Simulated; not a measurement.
**What a change does: single-point calculation on YbAl2**

System: YbAl2 (Fd-3m, 6 atoms in the cell).
Method of run A: DFT PBE, scalar-relativistic, plane waves, PAW, no spin polarisation.

The structure derives from a Materials Project entry. Text and figures count atoms from 1; the logs count them from 0 in places.

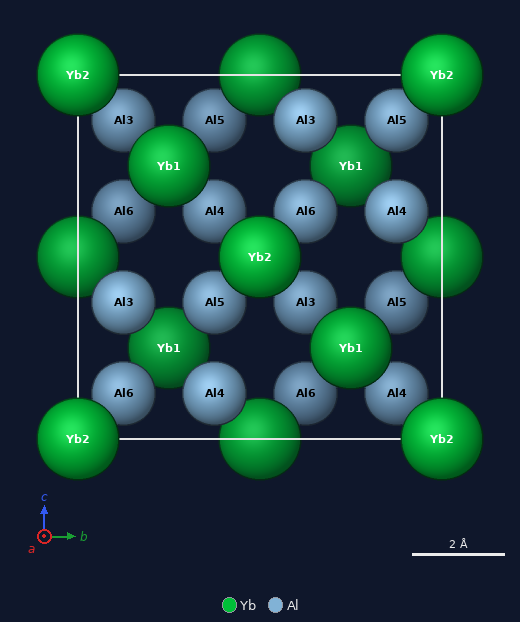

The input geometry (spheres-only view of the cell 4 times as large as that of the calculation, set on its symmetry axes, along the a axis; atoms are numbered from 1 in the order of the input).

**The input, run A**
```yaml
crystal:
  lattice:
    - [0.0, 3.986526, 3.986526]
    - [3.986526, 0.0, 3.986526]
    - [3.986526, 3.986526, 0.0]
  atoms:
    - { symbol: Yb, position: [0.25, 0.25, 0.25] }
    - { symbol: Yb, position: [0.0, 0.0, 0.0] }
    - { symbol: Al, position: [0.625, 0.125, 0.625] }
    - { symbol: Al, position: [0.625, 0.625, 0.125] }
    - { symbol: Al, position: [0.125, 0.625, 0.625] }
    - { symbol: Al, position: [0.625, 0.625, 0.625] }
basis:
  ecutwfc: 420
  ecutrho_ratio: 4
kpoints:
  mp_grid: { grid: [10, 10, 10] }
hamiltonian:
  xc: pbe
scf:
  occupations: { method: gaussian, width: 0.05 }
output:
  forces: true
  stress: true
  eigenvalues: true
```

Launched with:
```bash
dft run input.yaml --threads 2 --pin off --max-ram 5120MiB --backend cpu --events-out ev --progress --plain --runs-dir out
```

Hardware: 2 threads of AMD EPYC (Zen 5), 32 GiB of memory available, shared host.

**Output, shortened to warnings, some set-up lines, iterations and results (run A)**
```
Basis set: ecut = 420 eV, 2445 PW (Γ), exchange–correlation on 80×80×80 points (8 copies of the dense FFT grid, shifted against one another)
Symmetry: 48 space group operations
k-points: 47 of 1000
Initial density: superposition of atomic densities (neutral atoms: chi_scale 0, normalization atom), corrected by the library's trained network
[...]
SCF iter   1: F=—  HF=-29742.539956 eV  |F-HF|=—  |Δ(HF+E_count)|=         —  Δρ=1.04e-2  dr2=1.19e-1  ethr=1.77e-3  ⟨swp⟩=7.8  Hψ=8194  notcnv=0
SCF iter   2: F=—  HF=-29742.531665 eV  |F-HF|=—  |Δ(HF+E_count)|=   8.29e-3  Δρ=3.06e-3  dr2=1.07e-2  ethr=1.98e-4  ⟨swp⟩=2.0  Hψ=2252  notcnv=0  defer=25
SCF iter   3: F=—  HF=-29742.530164 eV  |F-HF|=—  |Δ(HF+E_count)|=   1.50e-3  Δρ=1.04e-3  dr2=1.54e-3  ethr=1.78e-5  ⟨swp⟩=2.0  Hψ=2024  notcnv=0  defer=25
SCF iter   4: F=—  HF=-29742.529855 eV  |F-HF|=—  |Δ(HF+E_count)|=   3.09e-4  Δρ=2.37e-4  dr2=7.20e-5  ethr=2.57e-6  ⟨swp⟩=2.2  Hψ=2517  notcnv=0  defer=25
SCF iter   5: F=—  HF=-29742.529924 eV  |F-HF|=—  |Δ(HF+E_count)|=   6.84e-5  Δρ=5.04e-5  dr2=4.13e-6  ethr=1.20e-7  ⟨swp⟩=2.0  Hψ=3053  notcnv=0  defer=25
SCF iter   6: F=—  HF=-29742.529922 eV  |F-HF|=—  |Δ(HF+E_count)|=   2.11e-6  Δρ=3.66e-5  dr2=1.62e-6  ethr=6.88e-9  ⟨swp⟩=3.1  Hψ=3624  notcnv=0  defer=25
SCF iter   7: F=—  HF=-29742.529920 eV  |F-HF|=—  |Δ(HF+E_count)|=   2.04e-6  Δρ=2.08e-6  dr2=3.34e-9  ethr=1.67e-10  ⟨swp⟩=8.4  Hψ=10724  notcnv=0
SCF iter   8: F=-29742.529920 eV  HF=-29742.529920 eV  |F-HF|=4.67e-9  |Δ(HF+E_count)|=   5.48e-8  Δρ=5.36e-7  dr2=4.41e-10  ethr=5.57e-12  ⟨swp⟩=6.0  Hψ=7563  notcnv=0
SCF 1 converged in 8 iterations: F = -29742.529920 eV  dr2 = 4.41e-10
SCF converged after 8 iterations
Free energy (F): -29742.529920 eV
Harris-Foulkes:  -29742.529920 eV  (|F-HF|=4.67e-9)
Internal energy: -29742.523338 eV  (E = F + TS)
E sigma→0 (E₀):  -29742.526629 eV
Entropy (-TS):   -0.006582 eV (-1.097 meV/atom)
Fermi energy:    9.963754 eV
--- Per-component energies (eV) ---
  E_band       = 42.840019
  E_kinetic    = 805.371371
  E_local      = -14283.999933  (includes V_loc(G=0)·N_el)
  E_nonlocal   = 1125.364509
  E_hartree    = 6344.501780
  E_xc         = -488.237647
  E_vxc        = -526.106950  (∫ρ·V_xc dr)
  E_paw        = -16568.432753  (= ΣΔE_a)
  E_vpaw       = 233.205051  (= ΣTr[D̂ρ^β])
  E_aug_tail   = -0.000003  (compensation charges beyond the density's cutoff)
  E_ewald      = -6677.090662
  E_smearing   = -0.006582  (= −TS)
  E_closure    = 0.000000  (closes the sum)
  Σ components = -29742.529920   (vs F -29742.529920, Δ=0.00e0)
--- Forces (eV/Å), atoms counted from 1 ---
  atom   1  Yb     0.00000000     0.00000000    -0.00000000
  atom   2  Yb     0.00000000    -0.00000000     0.00000000
  atom   3  Al     0.00000000    -0.00000000     0.00000000
  atom   4  Al     0.00000000     0.00000000    -0.00000000
  atom   5  Al     0.00000000    -0.00000000    -0.00000000
  atom   6  Al     0.00000000    -0.00000000    -0.00000000
  max |Σ_I F_I| component: 4.34e-18 eV/Å
--- Stress (GPa, compression-positive) ---
       -2.145384       0.000000      -0.000000
        0.000000      -2.145384       0.000000
       -0.000000       0.000000      -2.145384
  P = ⅓ Tr σ = -2.1454 GPa (-21.454 kbar)
```

The input of run B differs as follows (lines with − go, lines with + come):
```diff
-    - [0.0, 3.986526, 3.986526]
-    - [3.986526, 0.0, 3.986526]
-    - [3.986526, 3.986526, 0.0]
+    - [0.0, 3.8857274685, 3.8857274685]
+    - [3.8857274685, 0.0, 3.8857274685]
+    - [3.8857274685, 3.8857274685, 0.0]
```

Predict how the results change.

With the same functional and potentials, run B lies 1.8 meV per atom higher. The pressure goes from −2.15 to 2.86 GPa. The volume per atom goes from 21.12 to 19.56 Å³. The cell is scaled evenly with the atoms at fixed fractional positions, so −ΔP/Δ ln V estimates the bulk modulus midway between the two volumes: about 65 GPa. The SCF takes 7 iterations against 8. The plane waves at Γ go from 2445 to 2277.

**Output, shortened to warnings, some set-up lines, iterations and results (run B)**
```
Basis set: ecut = 420 eV, 2277 PW (Γ), exchange–correlation on 80×80×80 points (8 copies of the dense FFT grid, shifted against one another)
Symmetry: 48 space group operations
k-points: 47 of 1000
Initial density: superposition of atomic densities (neutral atoms: chi_scale 0, normalization atom), corrected by the library's trained network
[...]
SCF iter   1: F=—  HF=-29742.528621 eV  |F-HF|=—  |Δ(HF+E_count)|=         —  Δρ=9.58e-3  dr2=8.77e-2  ethr=1.77e-3  ⟨swp⟩=8.0  Hψ=8206  notcnv=0
SCF iter   2: F=—  HF=-29742.519979 eV  |F-HF|=—  |Δ(HF+E_count)|=   8.64e-3  Δρ=2.87e-3  dr2=8.08e-3  ethr=1.46e-4  ⟨swp⟩=2.0  Hψ=3677  notcnv=0  defer=30
SCF iter   3: F=—  HF=-29742.519103 eV  |F-HF|=—  |Δ(HF+E_count)|=   8.76e-4  Δρ=8.42e-4  dr2=9.39e-4  ethr=1.35e-5  ⟨swp⟩=1.0  Hψ=1637  notcnv=0  defer=30
SCF iter   4: F=—  HF=-29742.518875 eV  |F-HF|=—  |Δ(HF+E_count)|=   2.28e-4  Δρ=2.65e-4  dr2=5.96e-5  ethr=1.56e-6  ⟨swp⟩=2.0  Hψ=3053  notcnv=0  defer=30
SCF iter   5: F=—  HF=-29742.518892 eV  |F-HF|=—  |Δ(HF+E_count)|=   1.75e-5  Δρ=8.91e-5  dr2=1.37e-5  ethr=9.93e-8  ⟨swp⟩=2.0  Hψ=3056  notcnv=0  defer=30
SCF iter   6: F=—  HF=-29742.518868 eV  |F-HF|=—  |Δ(HF+E_count)|=   2.44e-5  Δρ=3.02e-5  dr2=1.57e-6  ethr=2.28e-8  ⟨swp⟩=2.4  Hψ=2966  notcnv=0  defer=30
SCF iter   7: F=-29742.518867 eV  HF=-29742.518867 eV  |F-HF|=7.32e-8  |Δ(HF+E_count)|=   1.03e-6  Δρ=4.71e-6  dr2=5.95e-8  ethr=1.67e-10  ⟨swp⟩=9.1  Hψ=11087  notcnv=0
SCF 1 converged in 7 iterations: F = -29742.518867 eV  dr2 = 5.95e-8
SCF converged after 7 iterations
Free energy (F): -29742.518867 eV
Harris-Foulkes:  -29742.518867 eV  (|F-HF|=7.32e-8)
Internal energy: -29742.512379 eV  (E = F + TS)
E sigma→0 (E₀):  -29742.515623 eV
Entropy (-TS):   -0.006488 eV (-1.081 meV/atom)
Fermi energy:    10.909312 eV
--- Per-component energies (eV) ---
  E_band       = 97.844735
  E_kinetic    = 815.171216
  E_local      = -13995.421276  (includes V_loc(G=0)·N_el)
  E_nonlocal   = 1120.453927
  E_hartree    = 6226.224578
  E_xc         = -492.395443
  E_vxc        = -531.594177  (∫ρ·V_xc dr)
  E_paw        = -16566.246238  (= ΣΔE_a)
  E_vpaw       = 236.778931  (= ΣTr[D̂ρ^β])
  E_aug_tail   = -0.000004  (compensation charges beyond the density's cutoff)
  E_ewald      = -6850.299138
  E_smearing   = -0.006488  (= −TS)
  E_closure    = -0.000000  (closes the sum)
  Σ components = -29742.518867   (vs F -29742.518867, Δ=0.00e0)
--- Forces (eV/Å), atoms counted from 1 ---
  atom   1  Yb     0.00000000    -0.00000000     0.00000000
  atom   2  Yb     0.00000000     0.00000000     0.00000000
  atom   3  Al    -0.00000000    -0.00000000     0.00000000
  atom   4  Al    -0.00000000    -0.00000000    -0.00000000
  atom   5  Al    -0.00000000    -0.00000000     0.00000000
  atom   6  Al    -0.00000000     0.00000000     0.00000000
  max |Σ_I F_I| component: 2.31e-18 eV/Å
--- Stress (GPa, compression-positive) ---
        2.858490       0.000000       0.000000
        0.000000       2.858490      -0.000000
        0.000000       0.000000       2.858490
  P = ⅓ Tr σ = 2.8585 GPa (28.585 kbar)
```

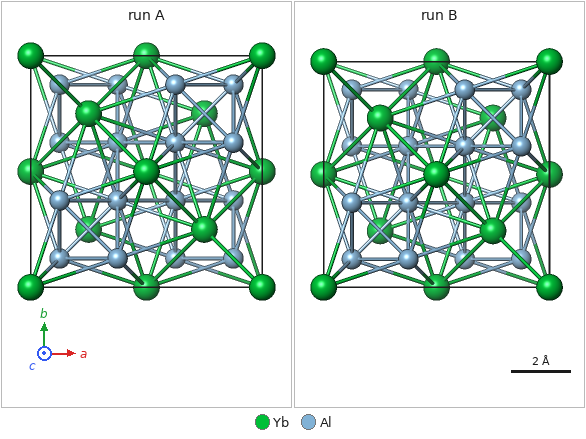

The two input geometries at one scale (ball-and-stick view of the cell 4 times as large as that of the calculation, set on its symmetry axes, along the c axis). No atom moves by more than 0.005 Å relative to the cell. The volume changes by −7.4 %, with a = b = c 7.973 → 7.771 Å (−2.5 %). Among the contacts that change: Yb–Yb 3.452 → 3.365 Å, Al–Yb 3.305 → 3.222 Å, Al–Al 2.819 → 2.748 Å.

**The two runs side by side**

```csv
quantity,run A,run B
outcome,converged,converged
free energy per atom (eV),−4957.0883,−4957.0865
"energy per atom, smearing taken to zero (eV)",−4957.0878,−4957.0859
gap on the mesh (eV),0.00,0.00
pressure (GPa),−2.15,2.86
volume per atom (Å³),21.12,19.56
largest force (eV/Å),0.000,0.000
SCF iterations,8,7
irreducible k-points,47,47
plane waves at Γ,2445,2277
wall time (shared host),2.2 s,1.8 s
```
